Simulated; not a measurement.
## Geometry relaxation, with input and output: KHg2

System: KHg2 (6 atoms in the cell).
Method: DFT PBE, scalar-relativistic, plane waves, PAW, no spin polarisation.

The structure derives from an entry of the Crystallography Open Database.

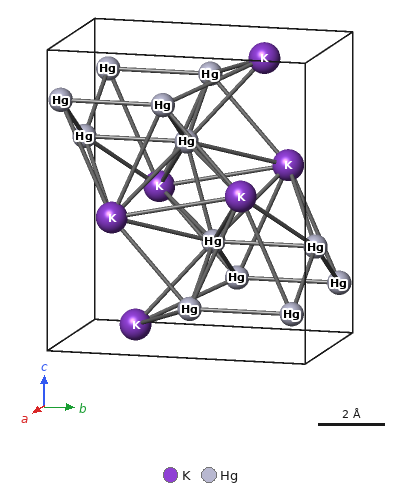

The starting structure (ball-and-stick view of the cell 2 times as large as that of the calculation, set on its symmetry axes, seen slightly off an axis). Near neighbours in the crystal (not all of them lie inside the picture): K has 12 Hg at 3.67 to 3.92 Å and 2 K at 4.18 Å; Hg has 4 Hg at 3.14 to 3.24 Å and 6 K at 3.67 to 3.92 Å.

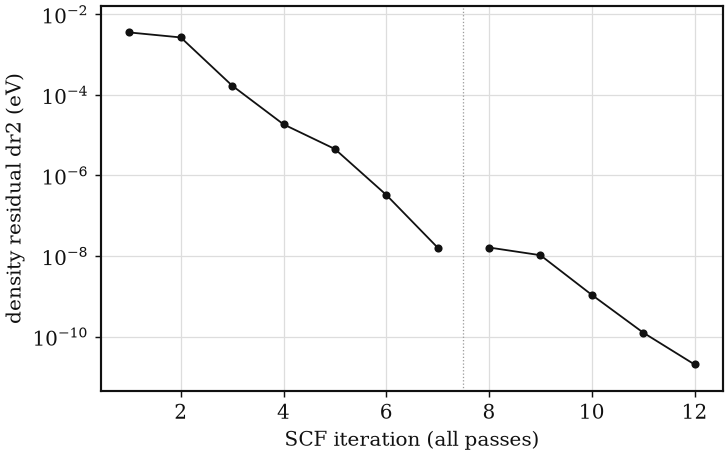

Convergence of the self-consistent field: density residual dr2 against the SCF iteration. The dotted lines part the SCF passes of the relaxation: geometry steps, rejected trials and re-solves on a re-selected basis. The passes take 7 and 5 iterations.

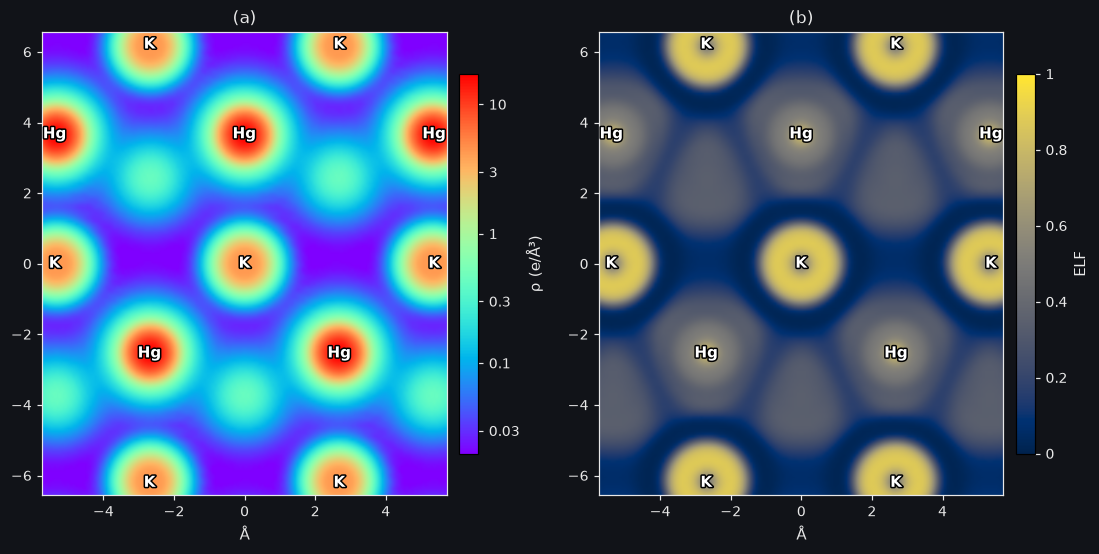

(a) valence pseudo-density; (b) electron localisation function on the (011̄) plane of the conventional cell. The section cuts through K and Hg sites. K–Hg (3.67 Å): ρ at the midpoint is about 0.05 e/Å³, with its minimum of 0.04 e/Å³ about 1.7 Å from K; the ELF is about 0.10 at the midpoint; no localised pair between them. Away from the nuclei the density in this plane falls to 0.02 e/Å³ at its lowest. The strong features right at K and Hg lie inside the PAW spheres (semicore, d or f shells) and say nothing about bonding. The fields are those of the smooth PAW valence density.

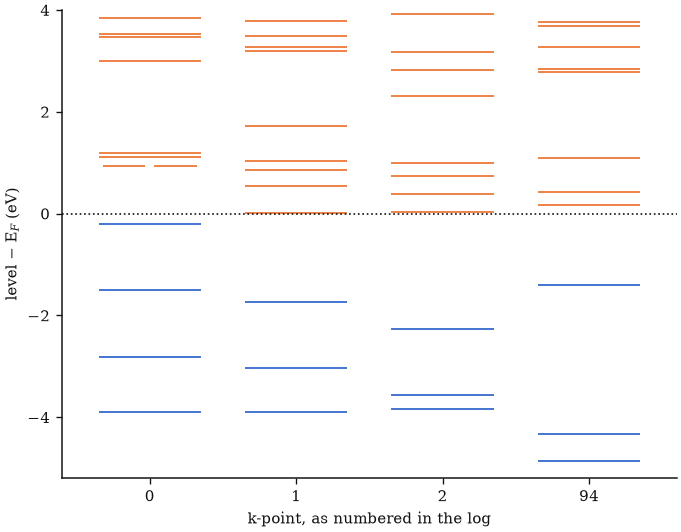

Kohn–Sham levels near the Fermi level (dotted) at the few k-points that the log prints; levels within 0.02 eV of each other stand side by side. The system is metallic on the full mesh.

These pictures come from the run below.

Input file:
```yaml
crystal:
  lattice:
    - [-2.6881642708, 4.0875828117, 4.6732774278]
    - [2.6881642708, -4.0875828117, 4.6732774278]
    - [2.6881642708, 4.0875828117, -4.6732774278]
  atoms:
    - { symbol: K, position: [0.2960698394, 0.5460698394, 0.75] }
    - { symbol: K, position: [0.7039301606, 0.4539301606, 0.25] }
    - { symbol: Hg, position: [0.1116455139, 0.1636599444, 0.9479855695] }
    - { symbol: Hg, position: [0.7156743749, 0.1636599444, 0.5520144305] }
    - { symbol: Hg, position: [0.2843256251, 0.8363400556, 0.4479855695] }
    - { symbol: Hg, position: [0.8883544861, 0.8363400556, 0.0520144305] }
basis:
  ecutwfc: 420
kpoints:
  mp_grid: { grid: [8, 8, 8] }
hamiltonian:
  xc: pbe
scf:
  occupations: { method: gaussian, width: 0.1 }
output:
  forces: true
  stress: true
  eigenvalues: true
  write_density: true
  write_potential: true
  elf: true
  volumetric_format: npy
relax:
  adjacent_minimum: "off"
  f_tol: 0.005
  max_steps: 80
  cell: { stress_tol: 0.05 }
```

Launched with:
```bash
dft run input.yaml --threads 1 --pin off --max-ram 2560MiB --backend cpu --events-out ev --progress --plain --runs-dir out
```

Output:
```
Engine: dft, aarch64-unknown-linux-gnu
Pseudopotentials: kind: paw
Pseudopotential: K, paw, valence charge 9, recommended cutoff 420 eV (normal), K.paw
Pseudopotential: Hg, paw, valence charge 20, recommended cutoff 420 eV (normal), Hg.paw
Functional definition: PBE
  parameter kappa = 0.804
  parameter beta = 0.06672455060314922
  exchange = pbe_x(kappa = kappa, mu = beta*pi^2/3)
  correlation = pbe_c(beta = beta)
Crystal: 6 atoms, lattice volume = 205.402 Å³
Basis set: ecut = 420 eV, 4027 PW (Γ), exchange–correlation on 96×96×96 points (8 copies of the dense FFT grid, shifted against one another)
Bands: 59, of which v1, the nominal top of the filled ones, is band 49 counted from 1 (48 counted from 0)
Symmetry: 8 space group operations
Space group: Imma (ITA 74), of the structure as read, at distance tolerance 5.9e-5 Å
k-points: 95 of 512
Non-local potential: K, projectors of the file, l = 0: 3, l = 1: 2, l = 2: 2
Non-local potential: Hg, projectors of the file, l = 0: 3, l = 1: 2, l = 2: 2, l = 3: 1
PAW form: soft (Blöchl's): semilocal exchange-correlation on the pseudo side does not see the compensation charge
PAW one-centre angular grid: K, 110 points (default); XC on 64 Gauss nodes
PAW one-centre angular grid: Hg, 590 points (default); XC on 64 Gauss nodes
Initial density: superposition of atomic densities (neutral atoms: chi_scale 0, normalization atom), corrected by the library's trained network
Initial wavefunctions: pseudopotential atomic-orbital guess
Functional: x = pbe(κ = 0.804, μ = 0.2195149727645171), c = pbe(β = 0.06672455060314922)
SCF iter   1: F=—  HF=-58331.078079 eV  |F-HF|=—  |Δ(HF+E_count)|=         —  Δρ=1.01e-3  dr2=3.55e-3  ethr=1.77e-3  ⟨swp⟩=8.6  Hψ=21850  notcnv=0  defer=48
preconditioner: auto → LDOS  [metal: Δε(μ)=0.007 eV  Ē_g=10.919 eV  σ=0.100 eV  W_gap=0.04  n_scr=50 (ndim 8)  ℏωp=20.4 eV  f_vac=0.077  D(μ)=3.90/eV (n_scr^D=16)  β→1.0]
SCF iter   2: F=—  HF=-58331.083051 eV  |F-HF|=—  |Δ(HF+E_count)|=   4.97e-3  Δρ=1.10e-3  dr2=2.67e-3  ethr=3.62e-6  ⟨swp⟩=2.4  Hψ=10797  notcnv=0  defer=55
SCF iter   3: F=—  HF=-58331.082339 eV  |F-HF|=—  |Δ(HF+E_count)|=   7.13e-4  Δρ=2.25e-4  dr2=1.70e-4  ethr=2.72e-6  ⟨swp⟩=2.0  Hψ=9011  notcnv=0  defer=55
SCF iter   4: F=—  HF=-58331.082354 eV  |F-HF|=—  |Δ(HF+E_count)|=   1.53e-5  Δρ=6.87e-5  dr2=1.86e-5  ethr=1.74e-7  ⟨swp⟩=2.0  Hψ=8769  notcnv=0  defer=55
SCF iter   5: F=—  HF=-58331.082393 eV  |F-HF|=—  |Δ(HF+E_count)|=   3.87e-5  Δρ=3.69e-5  dr2=4.54e-6  ethr=1.89e-8  ⟨swp⟩=2.1  Hψ=8711  notcnv=0  defer=55
SCF iter   6: F=—  HF=-58331.082392 eV  |F-HF|=—  |Δ(HF+E_count)|=   8.59e-7  Δρ=1.08e-5  dr2=3.30e-7  ethr=4.63e-9  ⟨swp⟩=2.0  Hψ=7646  notcnv=0  defer=55
SCF iter   7: F=-58331.082392 eV  HF=-58331.082392 eV  |F-HF|=5.81e-9  |Δ(HF+E_count)|=   1.91e-7  Δρ=2.85e-6  dr2=1.62e-8  ethr=1.02e-10  ⟨swp⟩=15.4  Hψ=39729  notcnv=0
SCF 1 converged in 7 iterations: F = -58331.082392 eV  dr2 = 1.62e-8
  greatest PAW one-centre occupation: 1.000 electrons in one spin orbital (limit 2), on the Hg atom at site 5 (counted from 0), in its partial waves of l = 0
relax step   1: F+E_penalty+E_count = -58331.08239194 eV  Δ(F+E_penalty+E_count) = +0.000e0 eV  max|allowed force component| = 1.534e-3 eV/Å  Δτ_max = 0.0000 Å  P = -0.018 GPa  Ω = 205.402 Å³  (7 SCF iters, dr2 threshold 1.00e-7 eV, accepted)
Initial density: handed on by an earlier stage of this run
Initial wavefunctions: pseudopotential atomic-orbital guess (no wavefunctions were taken with the density)
iter 1 solved again at ethr=1.03e-7 eV; its pass at ethr=3.10e-3 eV (dr2=1.01e-4 eV) is discarded
SCF iter   1: F=—  HF=-58331.082358 eV  |F-HF|=—  |Δ(HF+E_count)|=         —  Δρ=2.85e-6  dr2=1.63e-8  ethr=1.03e-7  ⟨swp⟩=3.2  Hψ=36072  notcnv=0
eigensolver tolerance schedule: the retry pair's looser diagonalisation over-reported the residual by 6174.92 of it (diagonalisation noise at 0.26 of the residual, at the tolerance the schedule requests for it); recorded, not acted on — ethr = c·dr2/N_el stays at c = 1.0e-1
preconditioner: auto → LDOS  [metal: Δε(μ)=0.007 eV  Ē_g=10.907 eV  σ=0.100 eV  W_gap=0.04  n_scr=50 (ndim 8)  ℏωp=20.4 eV  f_vac=0.079  D(μ)=3.89/eV (n_scr^D=16)  β→1.0]
SCF iter   2: F=—  HF=-58331.082392 eV  |F-HF|=—  |Δ(HF+E_count)|=   3.36e-5  Δρ=2.23e-6  dr2=1.05e-8  ethr=1.66e-11  ⟨swp⟩=3.1  Hψ=13116  notcnv=0
SCF iter   3: F=—  HF=-58331.082392 eV  |F-HF|=—  |Δ(HF+E_count)|=   2.43e-9  Δρ=6.91e-7  dr2=1.09e-9  ethr=1.07e-11  ⟨swp⟩=2.9  Hψ=8932  notcnv=0
SCF iter   4: F=—  HF=-58331.082392 eV  |F-HF|=—  |Δ(HF+E_count)|=  7.28e-10  Δρ=2.42e-7  dr2=1.26e-10  ethr=1.11e-12  ⟨swp⟩=2.0  Hψ=9905  notcnv=0
SCF iter   5: F=-58331.082392 eV  HF=-58331.082392 eV  |F-HF|=0.00e0  |Δ(HF+E_count)|=  4.37e-11  Δρ=7.60e-8  dr2=2.04e-11  ethr=1.00e-12  ⟨swp⟩=8.7  Hψ=26532  notcnv=0
SCF 2 converged in 5 iterations: F = -58331.082392 eV  dr2 = 2.04e-11
relax step   2: F+E_penalty+E_count = -58331.08239195 eV  Δ(F+E_penalty+E_count) = -6.024e-9 eV  max|allowed force component| = 1.555e-3 eV/Å  Δτ_max = 0.0000 Å  P = -0.018 GPa  Ω = 205.402 Å³  stress off target by 3.19e-2 GPa  SCF on the basis re-selected at this cell (its energy is not comparable with the rows above)  (5 SCF iters)
basis re-selected at this cell: Δ(F+E_penalty+E_count) = -6.024e-9 eV, ΔP = -0.000 GPa vs the last step (what re-selecting the basis moved, of the pressure what is left beyond the Pulay correction that the steps carried, after the strain that the cell walked since its last selection, with what the two solves' SCF thresholds leave and, on support functions, any second-order correction that the steps lacked; it is no measure of the basis error at this ecutwfc). This SCF's stress stands 3.19e-2 GPa from its target on what of the cell is left free (relax.cell.stress_tol is 5.00e-2 GPa) and its largest allowed force component is 1.55e-3 eV/Å (relax.f_tol is 5.00e-3 eV/Å): within both
SCF converged after 5 iterations
Free energy (F): -58331.082392 eV
Harris-Foulkes:  -58331.082392 eV  (|F-HF|=0.00e0)
Internal energy: -58331.062946 eV  (E = F + TS)
E sigma→0 (E₀):  -58331.072669 eV
Entropy (-TS):   -0.019446 eV (-3.241 meV/atom)
Fermi energy:    8.244376 eV
--- Per-component energies (eV) ---
  E_band       = -2250.787712
  E_kinetic    = 2925.442669
  E_local      = -15037.301171  (includes V_loc(G=0)·N_el)
  E_nonlocal   = 312.813256
  E_hartree    = 6378.704638
  E_xc         = -1152.329566
  E_vxc        = -1378.870400  (∫ρ·V_xc dr)
  E_paw        = -41343.376595  (= ΣΔE_a)
  E_vpaw       = -1830.285087  (= ΣTr[D̂ρ^β])
  E_aug_tail   = 0.003709  (compensation charges beyond the density's cutoff)
  E_ewald      = -10415.019886
  E_smearing   = -0.019446  (= −TS)
  E_closure    = 0.000000  (closes the sum)
  Σ components = -58331.082392   (vs F -58331.082392, Δ=0.00e0)
--- Forces (eV/Å), atoms counted from 1 ---
  atom   1  K      0.00000000     0.00000000    -0.00008254
  atom   2  K      0.00000000     0.00000000     0.00008254
  atom   3  Hg     0.00000000    -0.00155494     0.00081904
  atom   4  Hg     0.00000000     0.00155494     0.00081904
  atom   5  Hg     0.00000000    -0.00155494    -0.00081904
  atom   6  Hg     0.00000000     0.00155494    -0.00081904
  max |Σ_I F_I| component: 1.73e-18 eV/Å
--- Stress (GPa, compression-positive) ---
       -0.031899       0.000000       0.000000
        0.000000      -0.018094       0.000000
        0.000000       0.000000      -0.004651
  P = ⅓ Tr σ = -0.0182 GPa (-0.182 kbar)
--- Band table (eV; the first three rows and the last of 95) ---
  k-point 0: bands = ["-106.8134", "-106.8130", "-106.8126", "-106.8125", "-55.2608", "-55.2608", "-55.2606", "-55.2560", "-55.2539", "-55.2532", "-55.2469", "-55.2424", "-55.2410", "-55.2378", "-55.2343", "-55.2338", "-23.0963", "-23.0883", "-6.6738", "-6.6012", "-6.5824", "-6.5821", "-6.5797", "-6.5627", "0.7339", "0.8663", "0.8833", "0.9357", "1.0375", "1.0510", "1.0673", "1.0804", "1.1832", "1.2594", "1.2830", "1.3484", "1.3510", "1.4199", "1.4467", "1.4874", "1.5545", "1.6730", "1.8171", "1.8536", "1.8800", "4.3446", "5.4193", "6.7496", "8.0501", "9.1762", "9.1808", "9.3511", "9.4319", "11.2506", "11.7155", "11.7656", "12.0921", "12.5299", "13.3034"]
  k-point 1: bands = ["-106.8133", "-106.8129", "-106.8126", "-106.8125", "-55.2608", "-55.2608", "-55.2603", "-55.2558", "-55.2542", "-55.2527", "-55.2471", "-55.2424", "-55.2418", "-55.2381", "-55.2339", "-55.2336", "-23.0960", "-23.0885", "-6.6697", "-6.6025", "-6.5858", "-6.5835", "-6.5779", "-6.5662", "0.7476", "0.8087", "0.9159", "0.9451", "1.0106", "1.0319", "1.0582", "1.0783", "1.2035", "1.2060", "1.2874", "1.3333", "1.4157", "1.4379", "1.4986", "1.5690", "1.5720", "1.6583", "1.8032", "1.8711", "1.9025", "4.3490", "5.2067", "6.5093", "8.2508", "8.7896", "9.0996", "9.2729", "9.9581", "11.4409", "11.5196", "11.7330", "12.0201", "12.7014", "13.5908"]
  k-point 2: bands = ["-106.8133", "-106.8129", "-106.8127", "-106.8126", "-55.2608", "-55.2608", "-55.2596", "-55.2550", "-55.2549", "-55.2514", "-55.2478", "-55.2437", "-55.2422", "-55.2389", "-55.2331", "-55.2331", "-23.0950", "-23.0893", "-6.6584", "-6.6059", "-6.5915", "-6.5881", "-6.5769", "-6.5740", "0.7621", "0.7745", "0.9056", "0.9451", "0.9801", "0.9931", "0.9997", "1.1318", "1.1337", "1.2384", "1.3094", "1.3177", "1.4166", "1.5149", "1.5519", "1.6081", "1.6331", "1.7181", "1.8484", "1.9503", "2.0219", "4.4073", "4.6822", "5.9841", "8.2716", "8.6250", "8.9870", "9.2492", "10.5534", "11.0607", "11.4236", "12.1645", "12.7285", "13.1713", "13.4998"]
  k-point 94: bands = ["-106.8132", "-106.8131", "-106.8128", "-106.8124", "-55.2614", "-55.2600", "-55.2591", "-55.2581", "-55.2568", "-55.2502", "-55.2433", "-55.2418", "-55.2416", "-55.2404", "-55.2383", "-55.2305", "-23.0947", "-23.0897", "-6.6846", "-6.6178", "-6.5927", "-6.5740", "-6.5672", "-6.5589", "0.7757", "0.8167", "0.8208", "0.9501", "0.9647", "1.0350", "1.0755", "1.1073", "1.1618", "1.2226", "1.3065", "1.4074", "1.4265", "1.4317", "1.4466", "1.5707", "1.6077", "1.7195", "1.7860", "1.8894", "2.8513", "3.3886", "3.9220", "6.8518", "8.4070", "8.6669", "9.3362", "11.0230", "11.0798", "11.5219", "11.9302", "12.0014", "12.6391", "13.0082", "13.0295"]
--- Relaxed structure (1 steps of the walk, 1 accepted, 1 SCFs on fresh bases) ---
  F+E_penalty+E_count = -58331.08239195 eV   max|allowed force component| = 1.555e-3 eV/Å   (the final SCF, on the basis selected at the relaxed cell)
  cell:  # Å, volume = 205.4016 Å³
    - [-2.6881642708, 4.0875828117, 4.6732774278]
    - [2.6881642708, -4.0875828117, 4.6732774278]
    - [2.6881642708, 4.0875828117, -4.6732774278]
  atoms:
    - { symbol: K, position: [0.29606983940000003, 0.5460698394, 0.75] }
    - { symbol: K, position: [0.7039301605999999, 0.4539301605999999, 0.24999999999999992] }
    - { symbol: Hg, position: [0.11164551389999994, 0.16365994439999998, 0.9479855694999999] }
    - { symbol: Hg, position: [0.7156743749, 0.16365994439999995, 0.5520144305] }
    - { symbol: Hg, position: [0.2843256251, 0.8363400556, 0.4479855695] }
    - { symbol: Hg, position: [0.8883544861, 0.8363400555999999, 0.05201443049999991] }
```

Trajectory as extended XYZ (Å, eV, eV/Å), 2 frames, from step=1 to step=2:
```
6
Lattice="-2.6882 4.0876 4.6733 2.6882 -4.0876 4.6733 2.6882 4.0876 -4.6733" Properties=species:S:1:pos:R:3:forces:R:3 step=1 energy=-58331.08239 pressure_GPa=-0.02
K     2.6882    2.0438    0.4306    0.0000   0.0000  -0.0001
K     0.0000    2.0438    4.2427    0.0000   0.0000   0.0001
Hg    2.6882    3.6624   -3.1436    0.0000  -0.0015   0.0008
Hg    0.0000    4.5128    1.5297    0.0000   0.0015   0.0008
Hg    2.6882   -0.4252    3.1436    0.0000  -0.0015  -0.0008
Hg    0.0000    0.4252    7.8169    0.0000   0.0015  -0.0008
6
Lattice="-2.6882 4.0876 4.6733 2.6882 -4.0876 4.6733 2.6882 4.0876 -4.6733" Properties=species:S:1:pos:R:3:forces:R:3 step=2 energy=-58331.08239 pressure_GPa=-0.02
K     2.6882    2.0438    0.4306    0.0000   0.0000  -0.0001
K     0.0000    2.0438    4.2427    0.0000   0.0000   0.0001
Hg    2.6882    3.6624   -3.1436    0.0000  -0.0016   0.0008
Hg    0.0000    4.5128    1.5297    0.0000   0.0016   0.0008
Hg    2.6882   -0.4252    3.1436    0.0000  -0.0016  -0.0008
Hg    0.0000    0.4252    7.8169    0.0000   0.0016  -0.0008
```

Key numbers:

- outcome: converged
- space group (tolerance 0.01 Å): Imma (74)
- electrons treated: 98
- free energy: −58331.0824 eV
- Fermi energy: 8.244 eV
- gap on the k-point mesh: none (metallic)
- pressure: −0.02 GPa
- final volume: 205.40 Å³
- largest force (length of the vector) at the end: 0.002 eV/Å
- final cell: a = 6.766 Å, b = 6.766 Å, c = 6.766 Å, α = 133.18°, β = 105.66°, γ = 92.62°
- hardware: 1 thread of Arm Neoverse V2, 24 GiB of memory available, shared host
- wall time: 1.9 min
- peak memory: 0.96 GiB

Remarks:

Spin–orbit coupling is left out, which matters for Hg.
